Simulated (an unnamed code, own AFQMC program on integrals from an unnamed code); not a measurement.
# CH3Al (singlet): quantum Monte Carlo beside coupled cluster at scale of all distances = 0.873, cc-pVDZ, part 2 of 2

unnamed code, Gaussian basis, and an in-house AFQMC program on its integrals; all values are calculated; cc-pVDZ, frozen cores. The steps go on from the part before.

### 8 CCSD(T) on RHF

in.yaml reads:

```yaml
crystal:
  periodic: [false, false, false]
  atoms:
    - {symbol: Al, position_ang: [-0.019990, 0.000000, 0.510660]}
    - {symbol: C, position_ang: [0.039335, -0.000001, -1.043888]}
    - {symbol: H, position_ang: [0.140220, 0.000001, 1.874298]}
    - {symbol: H, position_ang: [-0.036908, 0.796619, -1.552541]}
    - {symbol: H, position_ang: [-0.036908, -0.796620, -1.552541]}
basis:
  gaussian: {orbitals: cc-pVDZ}
magnetization: {spin_polarized: false}
correlation: {method: ccsd_t, electrons: outside_noble_gas, hamiltonian_folder: ham}
```

On the command line:

```
dft run in.yaml --threads 1 --pin off --events-out ev --progress --plain --max-ram 1382MiB
```

What it wrote:

```text
Functional definition: HF
  name "HF"
  cite "Fock, Z. Phys. 61, 126 (1930) doi:10.1007/BF01340294"
  parent pbe
  exchange = exact_x
  correlation = 0
441 factors; integrals over basis functions are off by at most 1.1e-3 eV
mean field evaluation 1: about -7651.0537 eV, gradient 3.9e1 eV
mean field evaluation 2: about -7651.0553 eV, gradient 3.9e1 eV
mean field evaluation 4: about -7655.5120 eV, gradient 2.6e0 eV
mean field evaluation 8: about -7655.5729 eV, gradient 1.4e-3 eV
mean field evaluation 16: about -7655.5709 eV, gradient 2.5e-1 eV
mean field -7655.57287468 eV, -281.3371140106 hartree, gradient 2.9e-6 eV, S^2 0.000000; 0 other end points of the search recorded, 0 dependent functions left out
6 core orbitals not correlated: weight in the atoms' cores, before any rotation towards them, 1.000 or more for the frozen orbitals, at most 0.000 for the correlated occupied ones
reference -7655.57287468 eV, -281.3371140106 hartree; 5, 5 occupied and 36, 36 virtual orbitals, 441 factors
second order -5.48177380 eV of doubles, -0.00000000 eV of singles
cycle   1  -5.93478670 eV  change   -4.5e-1 eV  update   6.4e-2
cycle   2  -6.13830761 eV  change   -2.0e-1 eV  update   2.2e-2
cycle   3  -6.17389892 eV  change   -3.6e-2 eV  update   9.8e-3
cycle   4  -6.17092273 eV  change    3.0e-3 eV  update   2.9e-3
cycle   5  -6.17065680 eV  change    2.7e-4 eV  update   9.8e-4
cycle   6  -6.17065619 eV  change    6.1e-7 eV  update   3.6e-4
cycle   7  -6.17070991 eV  change   -5.4e-5 eV  update   1.3e-4
cycle   8  -6.17072797 eV  change   -1.8e-5 eV  update   5.2e-5
cycle   9  -6.17070832 eV  change    2.0e-5 eV  update   1.6e-5
cycle  10  -6.17071095 eV  change   -2.6e-6 eV  update   5.3e-6
perturbative correction -0.18774886 eV, -0.0068996433 hartree
Total energy: -7661.93133448 eV, -281.5707830987 hartree
```

Run time: 0.33 s. Hardware: 1 thread of Intel Xeon 6975P-C (Granite Rapids), shared host.

From the report: correlation -6.3585 eV; T1 0.015; largest double amplitude 0.08.

This run also writes the integrals to the folder ham.

### 9 CCSDT(Q) on RHF

Changes to in.yaml since step 8:

```diff
@@ -11,2 +11,2 @@
 magnetization: {spin_polarized: false}
-correlation: {method: ccsd_t, electrons: outside_noble_gas, hamiltonian_folder: ham}
+correlation: {method: ccsdt_q, electrons: outside_noble_gas}
```

Launched as before.

What it wrote:

```text
Functional definition: HF
  name "HF"
  cite "Fock, Z. Phys. 61, 126 (1930) doi:10.1007/BF01340294"
  parent pbe
  exchange = exact_x
  correlation = 0
867 factors; integrals over basis functions are off by at most 2.1e-7 eV
mean field evaluation 1: about -7651.0536 eV, gradient 3.9e1 eV
mean field evaluation 2: about -7651.0553 eV, gradient 3.9e1 eV
mean field evaluation 4: about -7655.5120 eV, gradient 2.6e0 eV
mean field evaluation 8: about -7655.5730 eV, gradient 1.4e-3 eV
mean field evaluation 16: about -7655.5708 eV, gradient 2.5e-1 eV
mean field -7655.57296335 eV, -281.3371172692 hartree, gradient 2.9e-6 eV, S^2 0.000000; 0 other end points of the search recorded, 0 dependent functions left out
6 core orbitals not correlated: weight in the atoms' cores, before any rotation towards them, 1.000 or more for the frozen orbitals, at most 0.000 for the correlated occupied ones
reference -7655.57296335 eV, -281.3371172692 hartree; 5, 5 occupied and 36, 36 virtual orbitals, 867 factors
second order -5.48180815 eV of doubles, -0.00000000 eV of singles
cycle   1  -5.93478783 eV  change   -4.5e-1 eV  update   7.6e-2
cycle   2  -6.24268508 eV  change   -3.1e-1 eV  update   3.5e-2
cycle   3  -6.38979786 eV  change   -1.5e-1 eV  update   1.9e-2
cycle   4  -6.37744830 eV  change    1.2e-2 eV  update   6.0e-3
cycle   5  -6.37776789 eV  change   -3.2e-4 eV  update   3.3e-3
cycle   6  -6.37900784 eV  change   -1.2e-3 eV  update   1.1e-3
cycle   7  -6.37951308 eV  change   -5.1e-4 eV  update   5.6e-4
cycle   8  -6.37941253 eV  change    1.0e-4 eV  update   2.0e-4
cycle   9  -6.37950796 eV  change   -9.5e-5 eV  update   8.1e-5
cycle  10  -6.37949912 eV  change    8.8e-6 eV  update   3.6e-5
cycle  11  -6.37948471 eV  change    1.4e-5 eV  update   1.5e-5
cycle  12  -6.37948957 eV  change   -4.9e-6 eV  update   6.6e-6
cycle  13  -6.37949563 eV  change   -6.1e-6 eV  update   2.8e-6
cycle  14  -6.37949850 eV  change   -2.9e-6 eV  update   9.9e-7
cycle  15  -6.37949887 eV  change   -3.7e-7 eV  update   4.3e-7
perturbative correction -0.01528277 eV, -0.0005616313 hartree
Total energy: -7661.96774498 eV, -281.5721211599 hartree
```

Wall time 3.5 s (1 thread of Intel Xeon 6975P-C (Granite Rapids), shared host).

From the report: correlation -6.3948 eV; T1 0.016; largest double amplitude 0.09.

### 10 Phaseless AFQMC, CISD trial on RHF

It reads the integrals that the CCSD(T) run on this determinant wrote.

On the command line:

```
afqmc ham --method phaseless --trial cisd --walkers 60 --populations 1 --least-time 40 --time-step 0.005 --steps-per-block 50 --equilibration-blocks 28 --max-blocks 300 --target-error 0.00038 --factor-cut 1e-05 --seed 2195 --release-times 0.24,0.51,0.99,1.62,2.4 --release-step 0.03 --release-every 4 --taylor-order 6
```

What it wrote:

```text
orbitals 41  electrons 5 5  factors 331 of 441
reference energy -281.33711401 Eh
CCSD correlation -0.22676935 Eh in 10 cycles, weight of the determinant in the CISD state 0.8920
energy of the start -281.563883 Eh
 block  time / (1/Eh)  mean weight  energy / Eh
     1     0.250  0.9973  -281.561168
     2     0.500  0.9995  -281.562107
     3     0.750  0.9985  -281.563902
     4     1.000  1.0005  -281.563289
     5     1.250  1.0011  -281.564348
     6     1.500  1.0001  -281.566216
     7     1.750  0.9982  -281.570460
     8     2.000  1.0001  -281.568957
     9     2.250  1.0002  -281.576285
    10     2.500  1.0013  -281.574452
    17     4.250  0.9996  -281.569139
    25     6.250  1.0014  -281.570344
    33     8.250  1.0012  -281.579783
    41    10.250  0.9997  -281.581197
    49    12.250  1.0004  -281.572429
    57    14.250  0.9999  -281.575450
    65    16.250  1.0012  -281.567827
    73    18.250  0.9970  -281.573281
    81    20.250  0.9999  -281.569481
    89    22.250  0.9995  -281.587532
    97    24.250  1.0033  -281.573627
   105    26.250  0.9987  -281.569210
   113    28.250  0.9993  -281.567449
   121    30.250  0.9987  -281.569749
   129    32.250  1.0037  -281.568114
   137    34.250  1.0018  -281.566794
   145    36.250  0.9930  -281.602189
   153    38.250  0.9988  -281.571179
   161    40.250  0.9978  -281.566524
   169    42.250  1.0019  -281.576666
   177    44.250  0.9999  -281.569903
   185    46.250  1.0053  -281.569806
   193    48.250  1.0000  -281.565709
   201    50.250  1.0005  -281.573367
   209    52.250  1.0015  -281.571560
   217    54.250  0.9990  -281.566524
   225    56.250  1.0017  -281.572913
   233    58.250  0.9977  -281.582712
   241    60.250  0.9998  -281.580807
   249    62.250  1.0013  -281.584704
   257    64.250  1.0030  -281.576503
   265    66.250  1.0006  -281.571897
   273    68.250  1.0003  -281.572758
   281    70.250  1.0003  -281.576153
   289    72.250  0.9990  -281.576350
   297    74.250  1.0046  -281.568563
   305    76.250  0.9995  -281.577959
   313    78.250  0.9991  -281.569922
   321    80.250  1.0013  -281.579563
blocks merged  error / Eh  count
     1  0.000310  300
     2  0.000361  150
     4  0.000404  75
     8  0.000428  37
    16  0.000492  18
    32  0.000524  9
released: time / (1/Eh)  energy / Eh  error  mean overlap
  0.24  -281.572384  0.000438  1.0051
  0.51  -281.572081  0.000386  1.0124
  0.99  -281.572127  0.000476  1.0076
  1.62  -281.572587  0.000422  1.0029
  2.40  -281.573225  0.000640  0.9702
energy -281.572746 +/- 0.000492 Eh
```

Hardware: 1 thread of Intel Xeon 6975P-C (Granite Rapids), shared host.

Energy -7661.9847 ± 0.0134 eV. Caveats: constraint bias not in the error.

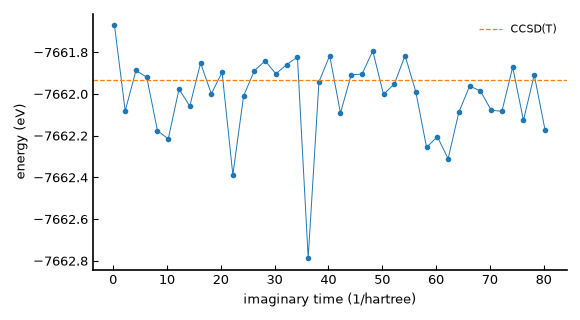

Block energies along the walk.

### 11 UHF

Changes to in.yaml since step 9:

```diff
@@ -10,3 +10,4 @@
   gaussian: {orbitals: cc-pVDZ}
-magnetization: {spin_polarized: false}
-correlation: {method: ccsdt_q, electrons: outside_noble_gas}
+magnetization: {spin_polarized: true, initial_magnetization: 0}
+hamiltonian: {xc: hf}
+output: {orbitals: {seedname: orbitals}}
```

On the command line:

```
dft run in.yaml --threads 1 --pin off --events-out ev --progress --plain --max-ram 1382MiB
```

What it wrote:

```text
Functional definition: HF
  name "HF"
  cite "Fock, Z. Phys. 61, 126 (1930) doi:10.1007/BF01340294"
  parent pbe
  exchange = exact_x
  correlation = 0
441 factors; integrals over basis functions are off by at most 1.1e-3 eV
mean field evaluation 1: about -7651.0069 eV, gradient 2.8e1 eV
mean field evaluation 2: about -7651.0584 eV, gradient 2.8e1 eV
mean field evaluation 4: about -7655.5055 eV, gradient 1.8e0 eV
mean field evaluation 8: about -7655.5721 eV, gradient 1.7e-1 eV
mean field evaluation 16: about -7646.9354 eV, gradient 1.7e1 eV
mean field evaluation 32: about -7648.9972 eV, gradient 1.5e1 eV
mean field evaluation 64: about -7655.4580 eV, gradient 1.8e0 eV
mean field -7655.57287468 eV, -281.3371140106 hartree, gradient 2.4e-5 eV, S^2 0.000000; 0 other end points of the search recorded, 0 dependent functions left out
reference -7655.57287468 eV, -281.3371140106 hartree; 11, 11 occupied and 36, 36 virtual orbitals, 441 factors
Total energy: -7655.57287468 eV, -281.3371140106 hartree
```

Wall time 0.33 s (1 thread of Intel Xeon 6975P-C (Granite Rapids), shared host).

From the report: ⟨S²⟩ of the determinant 0.000 (pure singlet: 0.00).

### 12 All levels side by side

On the RHF determinant, counted from CCSDT(Q) (a yardstick, not exact):

```tsv
level	energy (eV)	from CCSDT(Q) (kJ/mol)	statistical error (kJ/mol)
HF	-7655.5729	+617.0	
MP2	-7661.0546	+88.1	
CCSD	-7661.7436	+21.6	
CCSD(T)	-7661.9313	+3.5	
CCSDT(Q)	-7661.9677	0.0	
Phaseless AFQMC, CISD trial, step 0.005, 60 walkers	-7661.9847	-1.6	1.3
```

The functionals' totals stand on their own zeros and serve differences with other points: PBE -7672.090 eV; r2SCAN -7676.057 eV; PBE0 -7673.013 eV; B3LYP -7678.288 eV; wB97M-V -7676.450 eV; B2PLYP -7672.987 eV.

### 13 Outcome

The summary covers parts 1 to 2.

| quantity | value |
| --- | --- |
| CCSD(T) on RHF from CCSDT(Q) | +3.5 kJ/mol |
| Phaseless AFQMC, CISD trial on RHF from CCSDT(Q) | -1.6 ± 1.3 kJ/mol |

**Reading.** On RHF the phaseless walk with the CISD trial lies -1.6 kJ/mol from CCSDT(Q), within three error bars. Error bars are statistical and leave out the constraint, the time step and what remains of the start.
